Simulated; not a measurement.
# Band gap of MgI2 (layers cut from the bulk crystal) from density functionals to GW, part 2 of 2

Aim: the gap of MgI2 (layers cut from the bulk crystal) at several levels of theory on one structure, with the time that each takes.

Density functionals, hybrids and G0W0, plane waves, PAW. Known limits of the many-body steps: finite bands, screening cutoff and k mesh; no spin-orbit coupling in G0W0; screening cutoff under 40 eV in some runs.

So far. Step 3 (PBE+SOC on the 6×6×1 mesh): Over mesh and listed points the gap is 3.242 eV, from k = Γ to k = (0.500, 0.000, 0.000). The least direct gap found is 3.599 eV, at k = Γ. PBE+SOC against PBE: 3.242 − 3.597 = −0.355 eV, with the same mesh, set of files (read in its fully relativistic form for the spin-orbit run) and cutoff, and both edges at the same k points.

### Step 5. G0W0@PBE, 6×6×1 mesh, 766 empty bands, screening to 65 eV, PAW set soft_1 files

G0W0 replaces the xc potential by a self-energy built once from the orbitals of the start. Levels are corrected in the window of bands that the input names, at points of the mesh.

This step: G0W0 on PBE, plane waves, PAW; PAW set soft_1.

The input, input.yaml:

```yaml
crystal:
  lattice:
    - [4.1296737087, 0.0, 0.0]
    - [-2.0648368543, 3.576402341, 0.0]
    - [0.0, 0.0, 43.6]
  atoms:
    - { symbol: I, position: [0.6666666667, 0.3333333333, 0.3829701957] }
    - { symbol: Mg, position: [0.0, 0.0, 0.421527199] }
    - { symbol: I, position: [0.3333333333, 0.6666666667, 0.4599921761] }
    - { symbol: I, position: [0.6666666667, 0.3333333333, 0.5400078239] }
    - { symbol: Mg, position: [0.0, 0.0, 0.578472801] }
    - { symbol: I, position: [0.3333333333, 0.6666666667, 0.6170298043] }
  periodic: [true, true, false]
kpoints:
  mp_grid: { grid: [6, 6, 1] }
hamiltonian:
  xc: pbe
  pseudopotentials: { kind: paw, paw: { folder: soft_1 } }
scf:
  occupations: { method: fixed }
  convergence: { dr2_threshold: 1.0e-10 }
gw:
  n_empty_bands: 766
  ecut_chi: 65.0
  qp_bands: [v2, c2]
  qp_kpoints: band_edges
  screening: { model: contour_deformation }
```

Started as:

```
$ dft run input.yaml --threads 3 --pin off --max-ram 92160MiB --backend cuda --events-out ev --progress --plain --runs-dir out --devices 1 --max-vram 13GiB
```

Numbers of over 12 decimals in the logs are rounded to 6 here.

The log of the run:

```text
GPUs: using 1 of 1 available (devices: 1).
[...]
GPU FFT provider: cuFFT
GPU libraries: cuBLAS 13.8.2, cuFFT 12.4.0, cuSOLVER 12.3.4
Crystal: 6 atoms, lattice volume = 643.945 Å³
Basis set: ecut = 420 eV, 12409 PW (Γ)
Bands: 53, of which v1, the nominal top of the filled ones, is band 44 counted from 1 (43 counted from 0)
Symmetry: 12 space group operations
[...]
k-points: 7 of 36
[...]
1    46     -1.5078    -7.2952    -3.3491   -11.5844  0.8156    -0.5567    -0.5678  root
[...]
6    43     -6.9957   -17.2148     1.8025   -14.2321  0.7904    -8.1978    -8.1760  root
     6    44     -6.9957   -17.2148     1.8025   -14.2321  0.7904    -8.1978    -8.1760  root
     6    45     -2.1847    -6.5418    -3.2199   -10.5906  0.8158    -1.3477    -1.3557  root
     6    46     -1.6992    -7.2585    -3.3645   -11.5829  0.8092    -0.7274    -0.7394  root
[key lines of the parts left out:]
SCF converged after 11 iterations
Free energy (F): -33905.987043 eV
Fermi energy:    -6.331037 eV
```

Elapsed: 78 s, on 1 × NVIDIA H100 80GB HBM3 (shared by 6 runs) with 3 threads of AMD EPYC 7R13 (Zen 3), shared host; peak memory 3.1 GiB.

This step gave:

```yaml
bands_summed: 810
plane_waves_in_the_screening_matrix: 783
g0w0_gap_over_the_corrected_points: 5.487 eV
k_of_the_valence_top: 0, 0, 0
k_of_the_conduction_bottom: 0, -0.5, 0
starting_gap_on_the_mesh: 3.597 eV
z_at_the_valence_top: 0.7972
z_at_the_conduction_bottom: 0.8191
least_direct_g0w0_gap_over_the_corrected_points: 5.861 eV
```

Over 6 of 7 irreducible mesh points the G0W0 gap is 5.487 eV, from k = Γ to k = (0.000, -0.500, 0.000). The PBE gap of this run on the mesh is 3.597 eV. The two states that bound the G0W0 gap lie that far apart at the start, so the correction of the gap is 5.487 − 3.597 = +1.890 eV.

### Step 6. All levels together

Each gap is the least one over the points named; times are wall times on shared hosts, not benchmarks. A G0W0 time includes the run's own self-consistent start. Runs with listed points see these and the mesh alone, so an edge that moves elsewhere is missed. Rows marked * are further runs, not shown as steps, whose inputs differ from the G0W0 step on the same start in the columns given; solver thresholds can differ too. Symmetry makes (0.500, 0.000, 0.000) and (0.000, -0.500, 0.000) one point.

```csv
level,mesh,"files, cutoff","bands summed, screening",points,gap (eV),valence top,conduction bottom,least direct gap (eV),time
PBE,6×6×1,"soft_1 PAW, 420 eV",-,mesh and path,3.597,Γ,"(0.500, 0.000, 0.000)",3.952,10 s
PBE+SOC,6×6×1,"soft_1 PAW, 420 eV",-,mesh and listed points,3.242,Γ,"(0.500, 0.000, 0.000)",3.599,6.9 s
HSE06,6×6×1,"soft_1 PAW, 420 eV",-,mesh and listed points,4.554,Γ,"(0.500, 0.000, 0.000)",4.975,39 s
G0W0@PBE*,6×6×1,"soft_1 PAW, 420 eV","359, 36 eV",6 of 7 irreducible mesh points,5.361,Γ,"(0.000, -0.500, 0.000)",5.682,22 s
G0W0@PBE,6×6×1,"soft_1 PAW, 420 eV","810, 65 eV",6 of 7 irreducible mesh points,5.487,Γ,"(0.000, -0.500, 0.000)",5.861,78 s
```

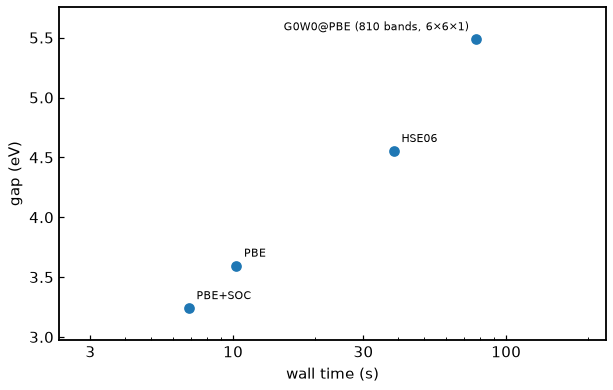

Gap against wall time for the runs shown as steps.

### Step 7. What came out

* PBE, over mesh and path: 3.597 eV
* PBE+SOC, over mesh and listed points: 3.242 eV
* HSE06, over mesh and listed points: 4.554 eV
* G0W0@PBE (810 bands, 6×6×1), over 6 of 7 irreducible mesh points: 5.487 eV
* known limits: finite bands, screening cutoff and k mesh; no spin-orbit coupling in G0W0; screening cutoff under 40 eV in some runs

The rows run from 3.242 eV (PBE+SOC) to 5.487 eV (G0W0@PBE (810 bands, 6×6×1)). They differ in bands and screening cutoff of G0W0 and the points over which the gap was sought as well as in level, so only pairs that share these are like for like. PBE+SOC against PBE: 3.242 − 3.597 = −0.355 eV, with the same mesh, set of files (read in its fully relativistic form for the spin-orbit run) and cutoff, and both edges at the same k points. The spin-orbit run sees mesh and listed points alone, so its gap is an upper bound: the coupling can move an edge off these points, and the change over the zone, its sign included where it is small, is not known. HSE06 against PBE: 4.554 − 3.597 = +0.957 eV, with the same mesh, files and cutoff, and both edges at the same k points. G0W0@PBE (810 bands, 6×6×1) moves the gap of its own start on the mesh by 5.487 − 3.597 = +1.890 eV, between the same two levels. Both edges that PBE shows over mesh and path lie at k points where levels were corrected. Levels at other points were not corrected, so a lower G0W0 gap elsewhere in the zone is not ruled out. What spin-orbit coupling does to the G0W0 levels was not computed, so no sum with the G0W0 gap is formed. For G0W0@PBE: from 359 bands and 36 eV to 810 bands and 65 eV the gap moves by 5.487 − 5.361 = +0.126 eV; bands and screening cutoff rise together, so their parts are not told apart. Two runs can't test a law of convergence, so the limit is not known. The G0W0 runs are scalar-relativistic. No pair of G0W0 runs that differ in the mesh alone is shown (6×6×1 is a supercell whose nearest images lie 25 Å apart), so the error from the mesh is not known here. G0W0 is shown with one set of atomic data (soft_1 PAW), so the error from the files is not known here. A screening cutoff under 40 eV is crude: G0W0@PBE with 359 bands at 36 eV.

[Paths, hosts, dates, memory and timing lines, banners, echoed tables and standing remarks are left out of the program output.]

[Logs are printed without paths, hosts, clocks, repeated set-up lines and the standing remarks that a program may print on its own settings, such as how far it seeks lower states.]

[Runs of the session that timed out or met a known fault of the program may be left out.]

[Cells called generated may have been cut or substituted from an entry of the Crystallography Open Database or the Materials Project.]

[Hosts, paths, dates, database ids (printed as entryN), source tags and the programs' standing remarks are cut or masked in the printed files.]
